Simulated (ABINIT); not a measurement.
## Workfunction calculation of InTe2 (part 1 of 2)

- system: InTe2 (slab, 6 atoms in the cell)
- method: Kohn-Sham DFT of a periodic cell, PBE, JTH PAW PBE v2.0, no spin polarisation (ABINIT 10.8.3)

The structure derives from a Materials Project entry.

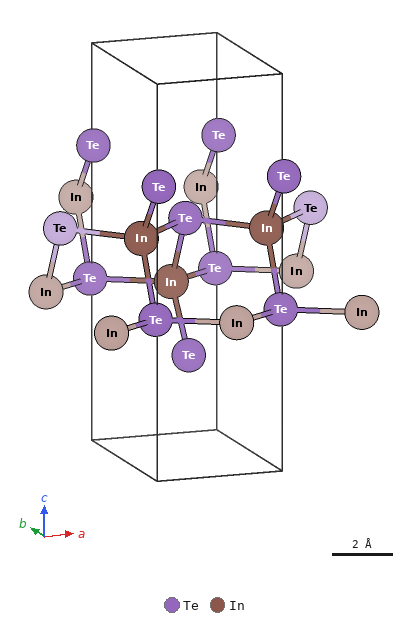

Figure 1. The input geometry (ball-and-stick view of the cell of the calculation, with the vacuum cut short, seen slightly off an axis; neighbours outside the cell are drawn fainter). Near neighbours in the crystal (not all of them lie inside the picture): Te has 1 In at 2.76 Å; Te has 3 In at 2.86 to 2.89 Å; In has 4 Te at 2.76 to 2.89 Å.

**The input**
```
pp_dirpath "./"
pseudos "Te.GGA_PBE-JTH.xml, In.GGA_PBE-JTH.xml"

acell 4.474183 6.448716625 21.706784095 Angstrom
rprim
     1.0000000000     0.0000000000     0.0000000000
     0.0000000000     1.0000000000     0.0000000000
     0.0000000000     0.0000000000     1.0000000000
ntypat 2
znucl 52 49
natom 6
typat 1 1 2 2 1 1
xred
     0.5000000000     0.4731835000     0.3455141014
     0.0000000000     0.0234335000     0.4397192934
     0.5000000000     0.7400540000     0.4451927288
     0.0000000000     0.2400540000     0.5548072712
     0.5000000000     0.5234335000     0.5602807066
     0.0000000000     0.9731835000     0.6544858986
chkprim 0
chksymtnons 0
tolsym 1.0e-6

ecut 22.0
pawecutdg 44.0
pawxcdev 0

kptopt 1
ngkpt 6 4 1
nshiftk 1
shiftk 0.0 0.0 0.0

ixc 11

nband 30
occopt 3
tsmear 0.00183747

nstep 120
tolvrs 1.0e-9

iomode 3
prtwf 0
prteig 0
prtebands 0
enunit 1
prtvol 2
prtden 1
prtvha 1
prtvclmb 1
prtpot 1
```

Command:
```bash
mpirun --bind-to none -np 4 abinit run.abi > log 2>&1
```

**The program's output**
```
.Version 10.8.3 of ABINIT
 Symmetries : space group Pm n 2_1 (# 31); Bravais oP (primitive ortho.)
================================================================================
 Values of the parameters that define the memory need of the present run
     intxc =       0    ionmov =       0      iscf =      17    lmnmax =      18
     lnmax =       6     mgfft =     180  mpssoang =       3    mqgrid =   12249
     natom =       6  nloc_mem =       2    nspden =       1   nspinor =       1
    nsppol =       1      nsym =       4    n1xccc =       1    ntypat =       2
    occopt =       3   xclevel =       2
       mpw =       20880          nfft =      349920          nkpt =          12
Pmy_natom=         2
 PAW method is used; the additional fine FFT grid is defined by:
   mgfftf=       250    nfftf =   1012500
================================================================================
================================================================================

--------------------------------------------------------------------------------
------------- Echo of variables that govern the present computation ------------
--------------------------------------------------------------------------------
 -outvars: echo values of preprocessed input variables --------
            acell      8.4549805072E+00  1.2186308285E+01  4.1019877014E+01 Bohr
              amu      1.27600000E+02  1.14820000E+02
          chkprim           0
      chksymtnons           0
             ecut      2.20000000E+01 Hartree
           enunit           1
              ixc          11
         kptrlatt        6    0    0      0    4    0      0    0    1
          kptrlen      4.87452331E+01
            natom           6
            nband          30
            ngfft          36      54     180
          ngfftdg          54      75     250
             nkpt          12
            nstep         120
             nsym           4
           ntypat           2
           occopt           3
        pawecutdg      4.40000000E+01 Hartree
         pawxcdev           0
        prtebands           0
           prteig           0
           prtpot           1
         prtvclmb           1
           prtvha           1
           prtvol           2
            prtwf           0
          spgroup          31
           tolsym      1.00000000E-06
           tolvrs      1.00000000E-09
           tsmear      1.83747000E-03 Hartree
            typat      1  1  2  2  1  1
           useylm           1
           xangst      2.2370915000E+00  3.0514263031E+00  7.5000000009E+00
                       0.0000000000E+00  1.5111600103E-01  9.5448917642E+00
                       2.2370915000E+00  4.7723985332E+00  9.6637024447E+00
                       0.0000000000E+00  1.5480402207E+00  1.2043081650E+01
                       2.2370915000E+00  3.3754743135E+00  1.2161892331E+01
                       0.0000000000E+00  6.2757846156E+00  1.4206784094E+01
            xcart      4.2274902536E+00  5.7663600063E+00  1.4172945946E+01
                       0.0000000000E+00  2.8556785519E-01  1.8037231336E+01
                       4.2274902536E+00  9.0185261914E+00  1.8261750983E+01
                       0.0000000000E+00  2.9253720490E+00  2.2758126031E+01
                       4.2274902536E+00  6.3787219976E+00  2.2982645678E+01
                       0.0000000000E+00  1.1859514149E+01  2.6846931068E+01
             xred      5.0000000000E-01  4.7318350000E-01  3.4551410140E-01
                       0.0000000000E+00  2.3433500000E-02  4.3971929340E-01
                       5.0000000000E-01  7.4005400000E-01  4.4519272880E-01
                       0.0000000000E+00  2.4005400000E-01  5.5480727120E-01
                       5.0000000000E-01  5.2343350000E-01  5.6028070660E-01
                       0.0000000000E+00  9.7318350000E-01  6.5448589860E-01
            znucl       52.00000   49.00000

================================================================================

 chkinp: Checking input parameters for consistency.

================================================================================
== DATASET  1 ==================================================================

--- !DatasetInfo
iteration_state: {dtset: 1, }
dimensions: {natom: 6, nkpt: 12, mband: 30, nsppol: 1, nspinor: 1, nspden: 1, mpw: 20880, }
cutoff_energies: {ecut:  22.0, pawecutdg:  44.0, }
electrons: {nelect:   5.00000000E+01, charge:   0.00000000E+00, occopt:   3.00000000E+00, tsmear:   1.83747000E-03, }
meta: {optdriver: 0, ionmov: 0, optcell: 0, iscf: 17, paral_kgb: 0, }
...

 Exchange-correlation functional for the present dataset will be:
  GGA: Perdew-Burke-Ernzerhof functional - ixc=11
  J.P.Perdew, K.Burke, M.Ernzerhof, PRL 77, 3865 (1996)

 Real(R)+Recip(G) space primitive vectors, cartesian coordinates (Bohr,Bohr^-1):
 R(1)=  8.4549805  0.0000000  0.0000000  G(1)=  0.1182735  0.0000000  0.0000000
 R(2)=  0.0000000 12.1863083  0.0000000  G(2)=  0.0000000  0.0820593  0.0000000
 R(3)=  0.0000000  0.0000000 41.0198770  G(3)=  0.0000000  0.0000000  0.0243784
 Unit cell volume ucvol=  4.2264830E+03 bohr^3
 Angles (23,13,12)=  9.00000000E+01  9.00000000E+01  9.00000000E+01 degrees

 Coarse grid specifications (used for wave-functions):

 getcut: wavevector=  0.0000  0.0000  0.0000  ngfft=  36  54 180
         ecut(hartree)=     22.000   => boxcut(ratio)=   2.01657

 Fine grid specifications (used for densities):

 getcut: wavevector=  0.0000  0.0000  0.0000  ngfft=  54  75 250
         ecut(hartree)=     44.000   => boxcut(ratio)=   2.03361

--- Pseudopotential description ------------------------------------------------
- pspini: atom type   1  psp file is ./Te.GGA_PBE-JTH.xml
 Pseudopotential format is: paw10
 basis_size (lnmax)=  4 (lmn_size=  8), orbitals=   0   0   1   1
 Spheres core radius: rc_sph= 2.31107438
 Shapefunction is SIN type: shapef(r)=[sin(pi*r/rshp)/(pi*r/rshp)]**2
 Radius for shape functions =  2.10488624
 Compensation charge density is not taken into account in XC energy/potential

- pspini: atom type   2  psp file is ./In.GGA_PBE-JTH.xml
 Pseudopotential format is: paw10
 basis_size (lnmax)=  6 (lmn_size= 18), orbitals=   0   0   1   1   2   2
 Spheres core radius: rc_sph= 2.50644782
 Shapefunction is BESSEL type: shapef(r,l)=aa(1,l)*jl(q(1,l)*r)+aa(2,l)*jl(q(2,l)*r)
 Radius for shape functions =  1.40569481
 Compensation charge density is not taken into account in XC energy/potential

   2.45976195E+04                                ecore*ucvol(ha*bohr**3)
--------------------------------------------------------------------------------

================================================================================

--- !BeginCycle
iteration_state: {dtset: 1, }
solver: {iscf: 17, nstep: 120, nline: 4, wfoptalg: 10, }
tolerances: {tolvrs: 1.00E-09, }
...

     iter   Etot(hartree)      deltaE(h)  residm     nres2
 ETOT  1  -148.95125076468    -1.490E+02 1.541E-01 3.730E+00
 ETOT  2  -149.35292418807    -4.017E-01 8.774E-03 2.268E+00
 ETOT  3  -149.35030223463     2.622E-03 6.335E-03 6.852E-01
 ETOT  4  -149.34896937177     1.333E-03 1.326E-03 2.131E-02
 ETOT  5  -149.34908294678    -1.136E-04 9.706E-04 4.709E-03
 ETOT  6  -149.34913057609    -4.763E-05 8.435E-04 8.581E-04
 ETOT  7  -149.34914740633    -1.683E-05 6.747E-04 1.688E-04
 ETOT  8  -149.34915545682    -8.050E-06 5.234E-04 2.923E-05
 ETOT  9  -149.34916060944    -5.153E-06 2.586E-04 1.348E-05
 ETOT 10  -149.34916636289    -5.753E-06 1.587E-04 5.300E-06
 ETOT 11  -149.34916892286    -2.560E-06 1.153E-04 3.514E-06
 ETOT 12  -149.34917199592    -3.073E-06 1.099E-04 2.177E-06
 ETOT 13  -149.34917293737    -9.414E-07 8.105E-05 1.893E-06
 ETOT 14  -149.34917383394    -8.966E-07 7.491E-05 1.623E-06
 ETOT 15  -149.34917454413    -7.102E-07 6.342E-05 1.410E-06
 ETOT 16  -149.34917520824    -6.641E-07 4.738E-05 1.220E-06
 ETOT 17  -149.34917645305    -1.245E-06 4.655E-05 8.995E-07
 ETOT 18  -149.34917728935    -8.363E-07 2.825E-05 7.109E-07
 ETOT 19  -149.34917858966    -1.300E-06 3.260E-05 4.422E-07
 ETOT 20  -149.34917949091    -9.012E-07 1.760E-05 2.801E-07
 ETOT 21  -149.34918028068    -7.898E-07 2.210E-05 1.497E-07
 ETOT 22  -149.34918084502    -5.643E-07 1.169E-05 6.228E-08
 ETOT 23  -149.34918117091    -3.259E-07 1.465E-05 1.062E-08
 ETOT 24  -149.34918124065    -6.973E-08 7.650E-06 8.271E-10

 At SCF step   24       nres2   =  8.27E-10 < tolvrs=  1.00E-09 =>converged.

 Cartesian components of stress tensor (hartree/bohr^3)
  sigma(1 1)=  3.43544102E-05  sigma(3 2)=  0.00000000E+00
  sigma(2 2)=  1.61167673E-05  sigma(3 1)=  0.00000000E+00
  sigma(3 3)=  2.51487146E-06  sigma(2 1)=  0.00000000E+00

--- !ResultsGS
iteration_state: {dtset: 1, }
comment   : Summary of ground state results
lattice_vectors:
- [  8.4549805,   0.0000000,   0.0000000, ]
- [  0.0000000,  12.1863083,   0.0000000, ]
- [  0.0000000,   0.0000000,  41.0198770, ]
lattice_lengths: [   8.45498,   12.18631,   41.01988, ]
lattice_angles: [ 90.000,  90.000,  90.000, ] # degrees, (23, 13, 12)
lattice_volume:   4.2264830E+03
convergence: {deltae: -6.973E-08, res2:  8.271E-10, residm:  7.650E-06, diffor: null, }
etotal    :  -1.49349181E+02
entropy   :   0.00000000E+00
fermie    :  -1.91382898E-01
cartesian_stress_tensor: # hartree/bohr^3
- [  3.43544102E-05,   0.00000000E+00,   0.00000000E+00, ]
- [  0.00000000E+00,   1.61167673E-05,   0.00000000E+00, ]
- [  0.00000000E+00,   0.00000000E+00,   2.51487146E-06, ]
pressure_GPa:  -5.1963E-01
xred      :
- [  5.0000E-01,   4.7318E-01,   3.4551E-01, Te]
- [  0.0000E+00,   2.3434E-02,   4.3972E-01, Te]
- [  5.0000E-01,   7.4005E-01,   4.4519E-01, In]
- [  0.0000E+00,   2.4005E-01,   5.5481E-01, In]
- [  5.0000E-01,   5.2343E-01,   5.6028E-01, Te]
- [  0.0000E+00,   9.7318E-01,   6.5449E-01, Te]
cartesian_forces: # hartree/bohr
- [  9.33013275E-32,   2.36795674E-04,   4.32721278E-03, ]
- [  9.33013275E-32,   2.68321045E-03,  -6.14394351E-03, ]
- [  9.33013275E-32,  -2.92000612E-03,  -3.48747191E-03, ]
- [  9.33013275E-32,  -2.92000612E-03,   3.48747191E-03, ]
- [ -4.66506637E-31,   2.68321045E-03,   6.14394351E-03, ]
- [  9.33013275E-32,   2.36795674E-04,  -4.32721278E-03, ]
force_length_stats: {min:   4.33368695E-03, max:   6.70430161E-03, mean:   5.19549779E-03, }
...

 Integrated electronic density in atomic spheres:
 ------------------------------------------------
 Atom  Sphere_radius  Integrated_density
    1        2.31107          3.03332388
    2        2.31107          3.10434371
    3        2.50645         11.11636491
    4        2.50645         11.11877210
    5        2.31107          3.10590595
    6        2.31107          3.03992087

================================================================================

 ----iterations are completed or convergence reached----
```

Time and hardware: the ABINIT run behind this took 2.5 min of wall time on 4 MPI ranks of Arm Neoverse V1. The host was shared with other jobs.
